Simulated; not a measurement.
## BaMoO3 (Pm-3m): how robust is the cRPA U?

Aim: hold the target of a cRPA run on BaMoO3 (Pm-3m) and move one thing at a time.

Program: an electronic-structure code. Level of theory: constrained RPA on LDA, plane waves, PAW. Results are calculated unless marked as measured.

## Step 1: Set-up

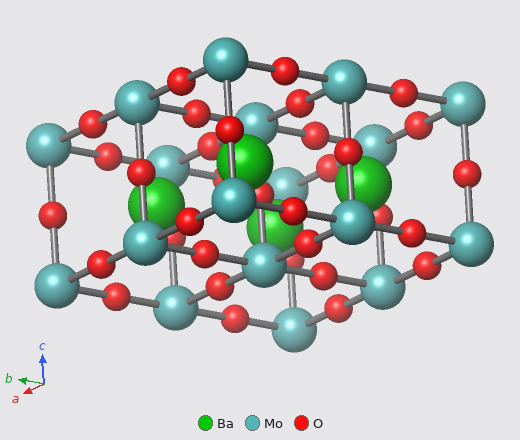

Start, viewed from a free direction; barium green, molybdenum teal, oxygen red. 2×2×1 cells are drawn. Some periodic images of atoms are drawn too.

Structure file:

```cif
data_structure
_symmetry_space_group_name_H-M 'P 1'
_symmetry_Int_Tables_number 1
_cell_length_a 4.0484
_cell_length_b 4.0484
_cell_length_c 4.0484
_cell_angle_alpha 90.000
_cell_angle_beta 90.000
_cell_angle_gamma 90.000
_cell_volume 66.35
loop_
_atom_site_label
_atom_site_type_symbol
_atom_site_fract_x
_atom_site_fract_y
_atom_site_fract_z
_atom_site_occupancy
Ba1 Ba 0.50000 0.50000 0.50000 1
Mo2 Mo 0.00000 0.00000 0.00000 1
O3 O 0.00000 0.50000 0.00000 1
O4 O 0.00000 0.00000 0.50000 1
O5 O 0.50000 0.00000 0.00000 1
```

The cell and positions are those that the Materials Project relaxed with its own functionals (PBE, PBE+U or r2SCAN), kept fixed. The program's search for lower electronic states was switched off, so nothing shows that the state found is the lowest. Spin-orbit coupling is left out unless a step names it. The default PAW set here is soft_2. Its files were made with PBE.

## Step 2: Base: Mo t2g, bands v1 to c2, 6×6×6 mesh, medium accuracy

Constrained RPA screens the interaction with every transition except those inside the target bands, which a later many-body model would treat itself.

input.yaml

```yaml
crystal:
  lattice:
    - [0.0, -4.04839936, 0.0]
    - [-4.04839936, 0.0, 0.0]
    - [0.0, 0.0, -4.04839936]
  atoms:
    - { symbol: Ba, position: [0.5, 0.5, 0.5] }
    - { symbol: Mo, position: [0.0, 0.0, 0.0] }
    - { symbol: O, position: [0.0, 0.5, 0.0] }
    - { symbol: O, position: [0.0, 0.0, 0.5] }
    - { symbol: O, position: [0.5, 0.0, 0.0] }
kpoints:
  mp_grid: { grid: [6, 6, 6] }
hamiltonian:
  xc: lda
scf:
  occupations: { method: gaussian, width: 0.08 }
  n_extra_bands: 19
  max_iter: 150
  lower_state_search: "off"
output:
  crpa:
    kmesh: [6, 6, 6]
    target_bands: [v1, c2]
    projections: [{ species: Mo, l: d, shell: 4, orbitals: [dxz, dyz, dxy] }]
  local_orbitals:
    kmesh: [6, 6, 6]
    orbitals: [{ species: Mo, l: d, shell: 4, orbitals: [dxz, dyz, dxy] }]
    window: { bands: [v1, c2] }
    seedname: lo
```

Started as:

```bash
dft run input.yaml --threads 4 --pin off --max-ram 14745MiB --backend cpu --events-out ev --progress --plain --runs-dir out
```

Numbers of over 12 decimals in the logs are rounded to 6 here.

The program printed:

```text
scf.n_extra_bands = 19 over 21 filled bands (N_el = 42.0): the run solves 40 bands
Engine: dft, aarch64-unknown-linux-gnu
Pseudopotentials: kind: paw
Pseudopotential: Ba, paw, valence charge 10, recommended cutoff 420 eV (normal), Ba.paw
Pseudopotential: Mo, paw, valence charge 14, recommended cutoff 420 eV (normal), Mo.paw
Pseudopotential: O, paw, valence charge 6, recommended cutoff 420 eV (normal), O.paw
Functional definition: SPW92
  exchange = slater_x
  correlation = pw_c
Crystal: 5 atoms, lattice volume = 66.351 Å³
Basis set: ecut = 420 eV, 1309 PW (Γ)
Bands: 40, of which v1, the nominal top of the filled ones, is band 21 counted from 1 (20 counted from 0)
Symmetry: 48 space group operations
Space group: Pm-3m (ITA 221), of the structure as read, at distance tolerance 4.0e-5 Å
k-points: 20 of 216
Non-local potential: Ba, projectors of the file, l = 0: 3, l = 1: 2, l = 2: 2, l = 3: 2
Non-local potential: Mo, projectors of the file, l = 0: 3, l = 1: 2, l = 2: 2, l = 3: 1
Non-local potential: O, projectors of the file, l = 0: 2, l = 1: 2, l = 2: 1
PAW form: soft (Blöchl's): semilocal exchange-correlation on the pseudo side does not see the compensation charge
PAW frozen core: Ba, regenerated for the run's functional, and the local potential with it (the file was generated under x = pbe(κ = 0.804, μ = 0.219515), c = pbe(β = 0.066725))
PAW frozen core: Mo, regenerated for the run's functional, and the local potential with it (the file was generated under x = pbe(κ = 0.804, μ = 0.219515), c = pbe(β = 0.066725))
PAW frozen core: O, regenerated for the run's functional, and the local potential with it (the file was generated under x = pbe(κ = 0.804, μ = 0.219515), c = pbe(β = 0.066725))
PAW one-centre angular grid: Ba, 194 points (default); XC on 64 Gauss nodes
PAW one-centre angular grid: Mo, 590 points (default); XC on 64 Gauss nodes
PAW one-centre angular grid: O, 110 points (default); XC on 64 Gauss nodes
Initial density: superposition of atomic densities (neutral atoms: chi_scale 0, normalization atom), corrected by the library's trained network
Initial wavefunctions: pseudopotential atomic-orbital guess
Functional: x = slater, c = lda
SCF iter   1: F=—  HF=-12293.453864 eV  |F-HF|=—  |Δ(HF+E_count)|=         —  Δρ=1.45e-2  dr2=1.20e-1  ethr=1.77e-3  ⟨swp⟩=6.2  Hψ=3981  notcnv=0  defer=158
preconditioner: auto → Kerker (q_TF=auto, 2.528 Å⁻¹)  [metal: Δε(μ)=0.038 eV  Ē_g=15.499 eV  σ=0.080 eV  W_gap=0.25  n_scr=18 (ndim 8)  ℏωp=25.8 eV  f_vac=0.000  D(μ)=4.92/eV (n_scr^D=56)]
SCF iter   2: F=—  HF=-12293.430861 eV  |F-HF|=—  |Δ(HF+E_count)|=   2.30e-2  Δρ=7.33e-3  dr2=3.56e-2  ethr=2.85e-4  ⟨swp⟩=1.4  Hψ=980  notcnv=0  defer=211
[...]
SCF 1 converged in 7 iterations: F = -12293.421925 eV  dr2 = 1.26e-8
[...]
NSCF: frozen V_eff on 23 k-points
NSCF: frozen V_eff on 20 k-points
[...]
cRPA screening: q 1/216
cRPA screening: q 2/216
cRPA screening: q 8/216 (q-point 3)
cRPA screening: q 14/216 (q-point 4)
cRPA screening: q 17/216 (q-point 8)
cRPA screening: q 29/216 (q-point 9)
cRPA screening: q 53/216 (q-point 10)
cRPA screening: q 65/216 (q-point 15)
cRPA screening: q 77/216 (q-point 16)
cRPA screening: q 89/216 (q-point 22)
[...]
cRPA screening: q 190/216 (q-point 87)
cRPA screening: q 198/216 (q-point 88)
cRPA screening: q 210/216 (q-point 94)
cRPA screening: q 216/216 (q-point 130)
SCF converged after 7 iterations
Free energy (F): -12293.421925 eV
Harris-Foulkes:  -12293.421925 eV  (|F-HF|=2.76e-9)
Internal energy: -12293.407500 eV  (E = F + TS)
E sigma→0 (E₀):  -12293.414712 eV
Entropy (-TS):   -0.014425 eV (-2.885 meV/atom)
Fermi energy:    13.943829 eV
--- Per-component energies (eV) ---
  E_band       = -111.399373
  E_kinetic    = 1131.754184
  E_local      = -2354.125820  (includes V_loc(G=0)·N_el)
  E_nonlocal   = 355.956989
  E_hartree    = 847.479128
  E_xc         = -567.743584
  E_vxc        = -645.404069  (∫ρ·V_xc dr)
  E_paw        = -8587.172117  (= ΣΔE_a)
  E_vpaw       = -294.545582  (= ΣTr[D̂ρ^β])
  E_aug_tail   = 0.007550  (compensation charges beyond the density's cutoff)
  E_ewald      = -3120.609927
  E_core_change = 1.046096  (= ΣΔE_core)
  E_smearing   = -0.014425  (= −TS)
  E_closure    = 0.000000  (closes the sum)
  Σ components = -12293.421925   (vs F -12293.421925, Δ=0.00e0)
--- Band table (eV; the first three rows and the last of 20) ---
  k-point 0: bands = [... 17 lower, 10.3456, 10.3456, 10.3456, 11.9419, 11.9419, 11.9419, 15.3754, 15.3754, ... 15 higher]
  k-point 1: bands = [... 17 lower, 9.7128, 10.1538, 10.1538, 11.9812, 12.6901, 12.6901, 15.3785, 16.2215, ... 15 higher]
  k-point 2: bands = [... 17 lower, 8.9880, 9.9387, 9.9387, 12.0629, 13.8813, 13.8813, 15.3830, 17.1829, ... 15 higher]
  k-point 19: bands = [... 17 lower, 10.6151, 10.6151, 10.6151, 15.5015, 15.5015, 15.5015, 17.3221, 17.3221, ... 15 higher]
--- cRPA (band scheme, projected local orbitals): target bands 21..23 (1-based), 3 Wannier function(s), 6×6×6 mesh, 46 bands' worth read of 51 solved, ecut_chi 136.0 eV, v(q+G=0) probe_charge, pair densities all_electron ---
  bands read: the sum over 46 bands ends inside a degenerate multiplet in 7 slots, whose members it reads at an even weight; the widest, k=129: bands 46 to 48 (counted from 1) at 1/3 each
  χ-basis size per q: N_G = 230..280
  window electrons = 2.0000, filled by tetrahedron_uncorrected; constrained ε̄⁻¹(q = 0, 0) head = 0.193309; min gauge Gram eig = 0.6034
  Kanamori averages over each shell's own Wannier functions (sites counted from 0, functions from 1):
    Site 1, 4D, 3 of 5 d orbitals (Wannier functions 1, 2, 3; wannier90's mr 2, 3, 5):
      screened: U = 2.8356 eV, U' = 2.2409 eV, J = 0.2841 eV
      screened, to within: U = 4.0e-3 eV, U' = 4.0e-3 eV, J = 4.6e-4 eV
      bare: V = 11.4675 eV, V' = 10.5728 eV, J = 0.3981 eV
  Hermiticity witness max|P − P†| over intra, direct and exchange elements: 1.78e-15 eV (screened), 5.38e-24 eV (bare)
  Reality witness max|Im| over intra, direct and exchange elements: 7.38e-20 eV (screened), 3.58e-19 eV (bare)
```

It took 5.8 min on 4 threads of Arm Neoverse N1, shared host; peak memory 0.79 GiB; 22 min of CPU time.

Numbers from this step:

```
U                                                 : 2.836 eV
U prime (inter-orbital)                           : 2.241 eV
J                                                 : 0.2841 eV
bare V                                            : 11.47 eV
bare J                                            : 0.3981 eV
stated bound on U                                 : 0.003905 eV
U over bare V                                     : 0.2473
electrons in the window                           : 2.000
head of the constrained inverse dielectric matrix : 0.1933
least eigenvalue of the projection's overlap      : 0.6034
target functions                                  : 3
bands in the sums                                 : 46
r.m.s. miss of the model bands                    : 0.003317 eV
width of the target bands                         : 3.560 eV
weight of the projected orbitals in the window    : 0.7225
```

On the Mo t2g shell, screening brings the on-site interaction from 11.5 eV down to U = 2.84 eV.

## Step 3: Changed: 4×4×4 mesh

input.yaml, the sections that differ from step 2:

```yaml
output:
  crpa:
    kmesh: [4, 4, 4]
    target_bands: [v1, c2]
    projections: [{ species: Mo, l: d, shell: 4, orbitals: [dxz, dyz, dxy] }]
# crystal, kpoints, hamiltonian, scf: as in step 2
```

The program printed:

```text
[...]
Crystal: 5 atoms, lattice volume = 66.351 Å³
Basis set: ecut = 420 eV, 1309 PW (Γ)
Bands: 40, of which v1, the nominal top of the filled ones, is band 21 counted from 1 (20 counted from 0)
Symmetry: 48 space group operations
[...]
k-points: 20 of 216
[...]
SCF iter   1: F=—  HF=-12293.453864 eV  |F-HF|=—  |Δ(HF+E_count)|=         —  Δρ=1.45e-2  dr2=1.20e-1  ethr=1.77e-3  ⟨swp⟩=6.2  Hψ=3981  notcnv=0  defer=158
[...]
SCF iter   7: F=-12293.421925 eV  HF=-12293.421925 eV  |F-HF|=2.76e-9  |Δ(HF+E_count)|=   1.52e-7  Δρ=4.08e-6  dr2=1.26e-8  ethr=2.38e-10  ⟨swp⟩=11.2  Hψ=4353  notcnv=0
SCF 1 converged in 7 iterations: F = -12293.421925 eV  dr2 = 1.26e-8
[...]
NSCF: frozen V_eff on 10 k-points
[...]
cRPA screening: q 1/64
cRPA screening: q 2/64
cRPA screening: q 8/64 (q-point 3)
cRPA screening: q 11/64 (q-point 6)
cRPA screening: q 23/64 (q-point 7)
cRPA screening: q 35/64 (q-point 11)
cRPA screening: q 38/64 (q-point 22)
cRPA screening: q 46/64 (q-point 23)
cRPA screening: q 58/64 (q-point 27)
cRPA screening: q 64/64 (q-point 43)
SCF converged after 7 iterations
Free energy (F): -12293.421925 eV
[...]
Internal energy: -12293.407500 eV  (E = F + TS)
E sigma→0 (E₀):  -12293.414712 eV
Entropy (-TS):   -0.014425 eV (-2.885 meV/atom)
Fermi energy:    13.943829 eV
[...]
--- Band table (eV; the first three rows and the last of 20) ---
  k-point 0: bands = [... 17 lower, 10.3456, 10.3456, 10.3456, 11.9419, 11.9419, 11.9419, 15.3754, 15.3754, ... 15 higher]
  k-point 1: bands = [... 17 lower, 9.7128, 10.1538, 10.1538, 11.9812, 12.6901, 12.6901, 15.3785, 16.2215, ... 15 higher]
  k-point 2: bands = [... 17 lower, 8.9880, 9.9387, 9.9387, 12.0629, 13.8813, 13.8813, 15.3830, 17.1829, ... 15 higher]
  k-point 19: bands = [... 17 lower, 10.6151, 10.6151, 10.6151, 15.5015, 15.5015, 15.5015, 17.3221, 17.3221, ... 15 higher]
[...]
χ-basis size per q: N_G = 232..280
[...]
Site 1, 4D, 3 of 5 d orbitals (Wannier functions 1, 2, 3; wannier90's mr 2, 3, 5):
      screened: U = 2.8112 eV, U' = 2.2139 eV, J = 0.2853 eV
      screened, to within: U = 4.0e-3 eV, U' = 4.0e-3 eV, J = 4.9e-4 eV
      bare: V = 11.5330 eV, V' = 10.6347 eV, J = 0.4000 eV
[...]
```

It took 60 s on 4 threads; peak memory 0.56 GiB; 3.8 min of CPU time.

This step gave:

```yaml
u: 2.811 eV
u_prime_inter_orbital: 2.214 eV
j: 0.2853 eV
bare_v: 11.53 eV
bare_j: 0.4000 eV
stated_bound_on_u: 0.003940 eV
u_over_bare_v: 0.2438
electrons_in_the_window: 2.000
head_of_the_constrained_inverse_dielectric_matrix: 0.1817
least_eigenvalue_of_the_projection_s_overlap: 0.6034
target_functions: 3
bands_in_the_sums: 46
width_of_the_target_bands: 3.560 eV
weight_of_the_projected_orbitals_in_the_window: 0.7225
```

On the Mo t2g shell, screening brings the on-site interaction from 11.5 eV down to U = 2.81 eV.

## Step 4: Changed: 2×2×2 mesh

input.yaml, as its differences from that of step 3:

```diff
@@ -22,3 +22,3 @@
   crpa:
-    kmesh: [4, 4, 4]
+    kmesh: [2, 2, 2]
     target_bands: [v1, c2]
```

The program printed:

```text
[...]
Crystal: 5 atoms, lattice volume = 66.351 Å³
Basis set: ecut = 420 eV, 1309 PW (Γ)
Bands: 40, of which v1, the nominal top of the filled ones, is band 21 counted from 1 (20 counted from 0)
Symmetry: 48 space group operations
[...]
k-points: 20 of 216
[...]
k-point 19: bands = [... 17 lower, 10.6151, 10.6151, 10.6151, 15.5015, 15.5015, 15.5015, 17.3221, 17.3221, ... 15 higher]
[...]
χ-basis size per q: N_G = 232..280
[...]
Site 1, 4D, 3 of 5 d orbitals (Wannier functions 1, 2, 3; wannier90's mr 2, 3, 5):
      screened: U = 3.0877 eV, U' = 2.4343 eV, J = 0.3120 eV
      screened, to within: U = 5.8e-3 eV, U' = 5.8e-3 eV, J = 7.0e-4 eV
      bare: V = 12.3522 eV, V' = 11.3926 eV, J = 0.4340 eV
[...]
[key lines of the parts left out:]
SCF converged after 7 iterations
Free energy (F): -12293.421925 eV
Fermi energy:    13.943829 eV
```

It took 9.6 s on 4 threads; peak memory 0.49 GiB; 33 s of CPU time.

Numbers from this step:

```yaml
u: 3.088 eV
u_prime_inter_orbital: 2.434 eV
j: 0.3120 eV
bare_v: 12.35 eV
bare_j: 0.4340 eV
stated_bound_on_u: 0.005773 eV
u_over_bare_v: 0.2500
electrons_in_the_window: 2.000
head_of_the_constrained_inverse_dielectric_matrix: 0.1566
least_eigenvalue_of_the_projection_s_overlap: 0.6034
target_functions: 3
bands_in_the_sums: 46
width_of_the_target_bands: 3.560 eV
weight_of_the_projected_orbitals_in_the_window: 0.7225
```

On the Mo t2g shell, screening brings the on-site interaction from 12.4 eV down to U = 3.09 eV.

## Step 5: Changed: sums over states

input.yaml, as its differences from that of step 4:

```diff
@@ -22,4 +22,7 @@
   crpa:
-    kmesh: [2, 2, 2]
+    kmesh: [6, 6, 6]
     target_bands: [v1, c2]
     projections: [{ species: Mo, l: d, shell: 4, orbitals: [dxz, dyz, dxy] }]
+    accuracy: sum_over_states
+    n_empty_bands: 21
+    ecut_chi: 136
```

The program printed:

```text
[...]
Crystal: 5 atoms, lattice volume = 66.351 Å³
Basis set: ecut = 420 eV, 1309 PW (Γ)
Bands: 40, of which v1, the nominal top of the filled ones, is band 21 counted from 1 (20 counted from 0)
Symmetry: 48 space group operations
[...]
k-points: 20 of 216
[...]
χ-basis size per q: N_G = 230..280
[...]
U and J over all bands: no bound (output.crpa.accuracy: sum_over_states); those below are of the sums over the bands read on the sphere of ecut_chi, with what the atoms add
[...]
Site 1, 4D, 3 of 5 d orbitals (Wannier functions 1, 2, 3; wannier90's mr 2, 3, 5):
      screened: U = 3.0860 eV, U' = 2.4055 eV, J = 0.3222 eV
      bare: V = 11.4675 eV, V' = 10.5728 eV, J = 0.3981 eV
[...]
[key lines of the parts left out:]
SCF converged after 7 iterations
Free energy (F): -12293.421925 eV
Fermi energy:    13.943829 eV
```

Elapsed: 30 s, on 4 threads; peak memory 0.66 GiB; 1.7 min of CPU time.

This variant gives U = 3.09 eV against 2.84 eV. It is a finite sum over empty states with no bound on its error and stays out of the table below.

## Step 6: Changed: accuracy low

input.yaml, as its differences from that of step 5:

```diff
@@ -25,4 +25,2 @@
     projections: [{ species: Mo, l: d, shell: 4, orbitals: [dxz, dyz, dxy] }]
-    accuracy: sum_over_states
-    n_empty_bands: 21
-    ecut_chi: 136
+    accuracy: low
```

The program printed:

```text
[...]
Crystal: 5 atoms, lattice volume = 66.351 Å³
Basis set: ecut = 420 eV, 1309 PW (Γ)
Bands: 40, of which v1, the nominal top of the filled ones, is band 21 counted from 1 (20 counted from 0)
Symmetry: 48 space group operations
[...]
k-points: 20 of 216
[...]
k-point 19: bands = [... 17 lower, 10.6151, 10.6151, 10.6151, 15.5015, 15.5015, 15.5015, 17.3221, 17.3221, ... 15 higher]
[...]
χ-basis size per q: N_G = 230..280
[...]
Site 1, 4D, 3 of 5 d orbitals (Wannier functions 1, 2, 3; wannier90's mr 2, 3, 5):
      screened: U = 2.8074 eV, U' = 2.2178 eV, J = 0.2821 eV
      screened, to within: U = 8.7e-2 eV, U' = 8.7e-2 eV, J = 8.5e-3 eV
      bare: V = 11.4675 eV, V' = 10.5728 eV, J = 0.3981 eV
[...]
[key lines of the parts left out:]
SCF converged after 7 iterations
Free energy (F): -12293.421925 eV
Fermi energy:    13.943829 eV
```

Run time: 2.5 min. Hardware: 4 threads; peak memory 0.73 GiB; 9.7 min of CPU time.

Numbers from this step:

```yaml
u: 2.807 eV
u_prime_inter_orbital: 2.218 eV
j: 0.2821 eV
bare_v: 11.47 eV
bare_j: 0.3981 eV
stated_bound_on_u: 0.08616 eV
u_over_bare_v: 0.2448
electrons_in_the_window: 2.000
head_of_the_constrained_inverse_dielectric_matrix: 0.1933
least_eigenvalue_of_the_projection_s_overlap: 0.6034
target_functions: 3
bands_in_the_sums: 46
width_of_the_target_bands: 3.560 eV
weight_of_the_projected_orbitals_in_the_window: 0.7225
```

On the Mo t2g shell, screening brings the on-site interaction from 11.5 eV down to U = 2.81 eV.

(Continued in part 2 of 2.)

[Paths, hosts, dates, memory and timing lines, banners, echoed tables and standing remarks are left out of the program output.]

[Logs are printed without paths, hosts, clocks, repeated set-up lines and the standing remarks that a program may print on its own settings, such as how far it seeks lower states.]

[Runs of the session that timed out or met a known fault of the program may be left out.]

[Hosts, paths, dates, database ids (printed as entryN), source tags and the programs' standing remarks are cut or masked in the printed files.]
